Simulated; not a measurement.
# Charge states of H_i in SrAl₂S₄

An H interstitial, placed behind an S atom, on its antibonding side (H_i) in SrAl₂S₄ (Cccm), in a supercell of 56 atoms. The total energies were computed with LDA, at geometries from PBEsol. Formation energies are given with chemical potentials of the pure elements. The solid line is the lowest formation energy, dotted lines continue each charge state, and the slope is the charge.

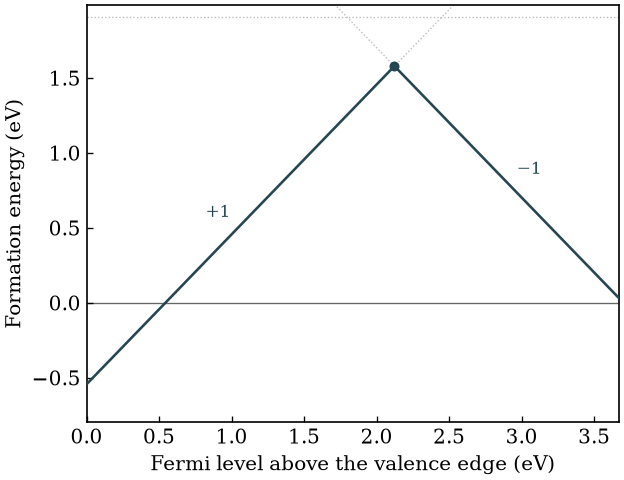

From the valence edge to the conduction edge the lowest charge state goes +1 → −1. The transition level is ε(+1/−1) = 2.12 eV, counted from the valence edge. 0 is never the lowest state: the defect goes from +1 straight to −1, which is called negative-U behaviour. The formation energy is negative below about 0.5 eV; the crystal would take up the defect until the Fermi level leaves that range.

```
charge state  formation energy at the valence edge (eV)  at the conduction edge (eV)
          +1                                      −0.54                         3.13
           0                                       1.91                         1.91
          −1                                       3.70                         0.03
```

Charge states from +1 to −1 were run. Only this site was run; in some charge states another one may be lower. Charged states carry corrections for the periodic images and the potential's zero, of up to 0.24 eV. The gap of 3.67 eV is that of LDA, which is as a rule too small; with a hybrid functional levels can move by an eV or more too. H is taken from the pure element. If one of its compounds is more stable under these conditions, the defect costs more, by the same amount in every charge state. The host's structure is taken as given; whether SrAl₂S₄ has it at room conditions isn't tested.

Wall times in the study that this comes from, which may hold more runs than are used here, all on 4 threads of Arm Neoverse V1, shared host:

| run | level | formula | atoms | charge | k-mesh | cutoff | wall time |
| --- | --- | --- | --- | --- | --- | --- | --- |
| SCF | LDA | Sr8Al16HS32 | 57 | -1 | 1×1×1 | 420 eV | 26 s |
| SCF and fields at the nuclei | LDA, spin-polarised | Sr8Al16HS32 | 57 | 0 | 1×1×1 | 420 eV | 61 s |
| SCF | LDA | Sr8Al16HS32 | 57 | +1 | 1×1×1 | 420 eV | 26 s |
| SCF | LDA | SrAl2S4 | 28 | 0 | 1×1×2 | 420 eV | 7.3 s |
| SCF and bands | LDA | SrAl2S4 | 14 | 0 | 6×6×3 | 420 eV | 2.2 min |
| place-levels (post-processing) | LDA | Sr8Al16HS32 | 57 | 0 | – | – | 0.22 s |

Each time is that of one step. Some steps read the files of earlier runs, which need not all be listed here.
